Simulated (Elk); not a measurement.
# PbI2: what the settings do to the optical spectrum, part 2 of 2

Aim: to see which settings the spectrum of PbI2 depends on, and what each costs.

Elk 11.2.3 (patched build); DFT, LDA, all-electron APW+lo, Dirac cores, scalar-relativistic bands, independent-particle optical response without local fields.

So far. Step 8 (Ground state with TB-mBJ): With TB-mBJ the gap on the mesh is 2.95 eV, against 2.03 eV in the first ground state. Step 9 (Functional TB-mBJ): ε∞ goes from 7.50 to 5.70, at 8.3 times the base run's time with the bands' step included (this step alone took 2 s, against 1.5 s).

## Step 11: Bootstrap kernel, TB-mBJ

A long-range kernel whose strength is iterated with ε.

This step: DFT, mBJ, all-electron APW+lo, Dirac cores, scalar-relativistic bands, linear-response TDDFT with the bootstrap kernel, optical limit (Elk 11.2.3 (patched build)).

File elk.in:

```
tasks
  320

fxctype
  210

gmaxrf
  2.0

optcomp
  1 1
  3 3

xctype
  100 208 12

metagga
  .true.

nempty
  9

lorbcnd
  .true.

rgkmax
  7.0

swidth
  0.0055124

wplot
  400 100 0
  0.0 0.58799

sppath
  './'

avec
  8.607702497629 0.000000000000 0.000000000000
  -4.303851248814 7.454489031165 0.000000000000
  0.000000000000 0.000000000000 13.184619171514

atoms
  2
  'Pb.in'
  1
  0.000000000000 0.000000000000 0.000000000000   0.000 0.000 0.000
  'I.in'
  2
  0.666666666667 0.333333333333 0.735000000000   0.000 0.000 0.000
  0.333333333333 0.666666666667 0.265000000000   0.000 0.000 0.000

ngridk
  9 9 4
```

Run with:

```console
$ OMP_NUM_THREADS=4 elk
```

Numbers of over 12 decimals in the logs are rounded to 6 here.

What it wrote:

```text
┌─────────────────────────────────┐
│ Elk code version 11.2.3 started │
└─────────────────────────────────┘

Info(readinput): parameters set by metagga option
 lmaxi : 2
 gmaxvr :    16.00000000
 nrmtscf :    3.000000000
 msmgmt : 4
 epspot :    1000000.000
 epsengy :   0.1000000000E-05
 rminall :   0.1000000000E-04

Info(elk): several copies of Elk may be running in this path
(this could be intentional, or result from a previous crash,
 or arise from an incorrect MPI compilation)

┌────────────────────┐
│ Current task : 320 │
└────────────────────┘
```

Elapsed: 8.8 min, on 4 threads of Arm Neoverse V2, shared host; peak memory 0.28 GiB.

The run was cut off at its time limit.

## Step 12: Ground state with TB-mBJ and spin-orbit coupling

This step: DFT, mBJ, all-electron APW+lo, Dirac cores, scalar-relativistic bands with second-variational spin-orbit coupling, ground state (Elk 11.2.3 (patched build)).

Changes to elk.in since step 11:

```diff
@@ -1,13 +1,4 @@
 tasks
-  320
-
-fxctype
-  210
-
-gmaxrf
-  2.0
-
-optcomp
-  1 1
-  3 3
+  1
+  120
 
@@ -28,8 +19,16 @@
 
+spinorb
+  .true.
+
+cmagz
+  .true.
+
 swidth
-  0.0055124
+  0.0018375
 
-wplot
-  400 100 0
-  0.0 0.58799
+maxscl
+  100
+
+epsengy
+  1e-05
```

Run with:

```console
$ OMP_NUM_THREADS=4 elk
```

What it wrote:

```text
──────────────────┐
│ Loop number : 14 │
└──────────────────┘

Energies :
 Fermi                       :     0.129472
 sum of occupied eigenvalues :     -21666.454380201
 electron kinetic            :      39490.943495646
 core electron kinetic       :      38986.225099319
 Coulomb                     :     -73903.558131686
 Coulomb potential           :     -60133.079780801
 nuclear-nuclear             :     -2458.6417777670
 electron-nuclear            :     -82791.993222454
 Hartree                     :      11347.076868535
[...]
muffin-tins
  species : 1 (Pb)
   atom 1                    :  -0.6650416855E-23
  species : 2 (I)
   atom 1                    :   0.6017224033E-22
   atom 2                    :   0.6017224033E-22
 total in muffin-tins        :   0.1136940638E-21
 total moment                :   0.2511706388E-21

Tran-Blaha '09 constant c :    1.249301346

┌──────────────────────────────┐
│ Self-consistent loop stopped │
└──────────────────────────────┘

Warning : core states of species 1 leak from the muffin-tin :   0.1110439281E-02

Warning : core states of species 2 leak from the muffin-tin :   0.1918319954E-03

Wrote STATE.OUT
[key lines of the parts left out:]
total energy                :     -34412.614716493
```

The job ended after 6.9 min (4 threads; peak memory 1 GiB; 26 min of CPU time).

This step gave:

| Property | Result |
| --- | --- |
| Fermi energy | 3.523 eV |
| DOS at the Fermi level | 2.02e-9 states/eV/cell |
| gap on the k-mesh | 2.266 eV |
| direct gap on the mesh | 2.266 eV |
| total moment | 2.51e-22 μB |

With TB-mBJ and spin-orbit coupling the gap on the mesh is 2.27 eV, against 2.03 eV in the first ground state.

## Step 13: Spin-orbit coupling, TB-mBJ

Does spin-orbit coupling matter here? It needs spinor wave functions, so it costs several times more.

This step: DFT, mBJ, all-electron APW+lo, Dirac cores, scalar-relativistic bands with second-variational spin-orbit coupling, independent-particle optical response without local fields (Elk 11.2.3 (patched build)).

Changes to elk.in since step 12:

```diff
@@ -1,4 +1,7 @@
 tasks
-  1
-  120
+  121
+
+optcomp
+  1 1
+  3 3
 
@@ -26,9 +29,7 @@
 swidth
-  0.0018375
+  0.0055124
 
-maxscl
-  100
-
-epsengy
-  1e-05
+wplot
+  400 100 0
+  0.0 0.58799
```

Run with:

```console
$ OMP_NUM_THREADS=4 elk
```

What it wrote:

```text
┌─────────────────────────────────┐
│ Elk code version 11.2.3 started │
└─────────────────────────────────┘

Info(readinput): parameters set by metagga option
 lmaxi : 2
 gmaxvr :    16.00000000
 nrmtscf :    3.000000000
 msmgmt : 4
 epspot :    1000000.000
 epsengy :   0.1000000000E-05
 rminall :   0.1000000000E-04

┌────────────────────┐
│ Current task : 121 │
└────────────────────┘

Warning(chksvso): spin-orbit splittings by the second variation are low [figures from our tests cut]: local-orbitals by j (lorbdm 7 and 8, zora) mend levels alone

Warning(init1): few empty states an atom for a second variation :    9.000000000
 they are its basis, with spin, DFT+U, afieldc (12 by default), in Hartree-Fock and RDMFT; 30 and more for pressures

Info(dielectric):
 dielectric tensor written to EPSILON_ij.OUT
 optical conductivity written to SIGMA_ij.OUT
 for components
  i = 1, j = 1
  i = 3, j = 3

┌──────────────────┐
│ Elk code stopped │
└──────────────────┘
```

Run time: 5.6 s. Hardware: 4 threads; peak memory 0.1 GiB.

Numbers from this step:

```
electronic dielectric constant ε∞, mean over x, y and z (by symmetry where fewer were run) : 6.094
```

TB-mBJ gaps from this build of Elk lie 0.1 to 0.25 eV off published all-electron values in test cases.

The Im ε, E ∥ x has structure finer than the step of the table below, so its rows give means over 1 eV, whole bins alone (the curve runs from 0 to 16.0 eV). Peaks (eV: height): functional TB-mBJ 4.8: 14.5, 8.2: 4.78; spin-orbit coupling, TB-mBJ 4.4: 9.49, 8.1: 3.73.

The runs together, line E ∥ x. Im ε, E ∥ x against photon energy; means over each step:

```csv
photon energy (eV),functional TB-mBJ,"spin-orbit coupling, TB-mBJ"
1,0.0624,0.0978
2,0.180,0.513
3,0.828,4.19
4,8.86,8.36
5,10.9,7.52
6,3.79,4.26
7,1.90,2.63
8,3.39,3.33
9,3.17,3.29
10,2.72,2.73
11,2.67,2.50
12,1.61,1.64
13,0.917,0.957
14,0.698,0.711
15,0.615,0.633
```

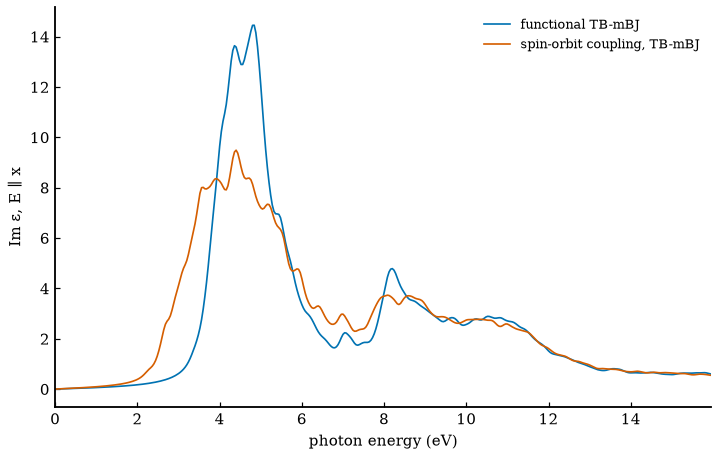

Im ε, E ∥ x, plotted against photon energy.

Against “functional TB-mBJ”: ε∞ goes from 5.70 to 6.09, at 3.1 times that run's time with the bands' step included (this step alone took 5.6 s, against 2 s).

## Step 14: Runs side by side

Missteps, static runs and runs along another axis are left out of this table.

Times include the step that made the bands; memory is that of the last step alone.

Times are for 4 threads of Arm Neoverse V2, shared host. Results by setting:

```csv
no.,run,"electronic dielectric constant ε∞, mean over x, y and z (by symmetry where fewer were run)",time,memory (GiB)
1,independent particles,7.497,16 s,0.05
2,RPA with local fields,6.022,7.1 min,0.37
3,bootstrap kernel,6.559,7.2 min,0.36
4,functional PBE,7.077,20 s,0.06
5,functional TB-mBJ,5.698,2.3 min,0.1
6,"spin-orbit coupling, TB-mBJ",6.094,7 min,0.1
```

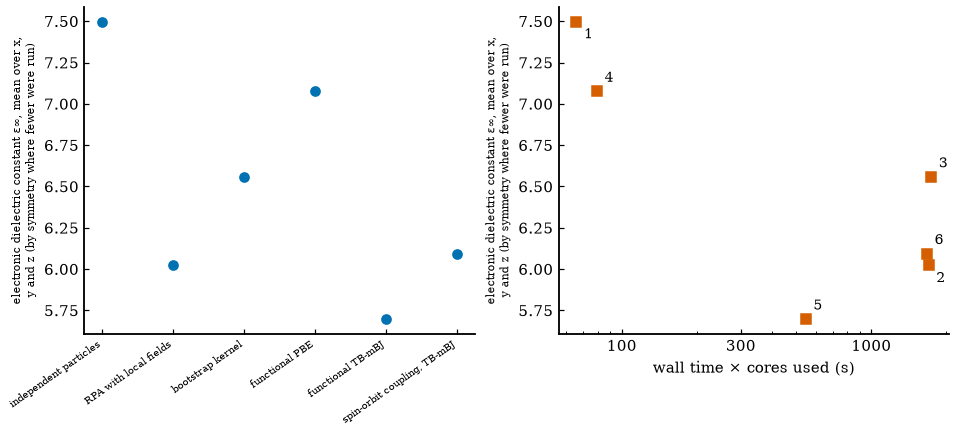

The series as plots; the last panel sets the first result against cost, with the runs numbered as in the table.

## Step 15: Summary of results

```yaml
electronic_dielectric_constant_eps_infinity_mean_over_x_y_and_z_by_symmetry_where_fewer_were_run_independent_particles: 7.50
```

In words: ε∞ moves most in “functional TB-mBJ” (-24 %), “RPA with local fields” (-20 %) and “bootstrap kernel, local fields included” (-13 %). On the mesh the gap is 2.03 eV and the least direct gap 2.03 eV. With PBE the gap on the mesh is 2.21 eV, against 2.03 eV in the first ground state. With TB-mBJ the gap on the mesh is 2.95 eV, against 2.03 eV in the first ground state. With TB-mBJ and spin-orbit coupling the gap on the mesh is 2.27 eV, against 2.03 eV in the first ground state. Across the runs of step 14 the electronic dielectric constant ε∞, mean over x, y and z (by symmetry where fewer were run) runs from 5.70 (functional TB-mBJ) to 7.50 (independent particles), while the wall time spans a factor of 26. In the base spectrum excitons and phonon-assisted transitions are missing, and so are local fields; LDA gaps are as a rule too small, which pulls the onset down and ε∞ up, while the missing spin-orbit coupling works the other way with such heavy atoms. Long-range and bootstrap kernels model the attraction of electron and hole only roughly. Spin-orbit coupling is left out of the base run although heavy atoms are present. In the base run the sum runs over mesh points 0.23 Å⁻¹ apart with no interpolation, so peaks are partly noise of the mesh and static values carry its error. Besides steps told in other documents, this task had 2 steps that ran out of time; those not told in a step above aren't shown.

[Machine, clock and banner lines and Python warnings are left out of the logs.]

[Logs are printed without paths, hosts, clocks, repeated set-up lines and the standing remarks that a program may print on its own settings, such as how far it seeks lower states.]

[Hosts, paths, dates, database ids (printed as entryN), source tags and the programs' standing remarks are cut or masked in the printed files.]
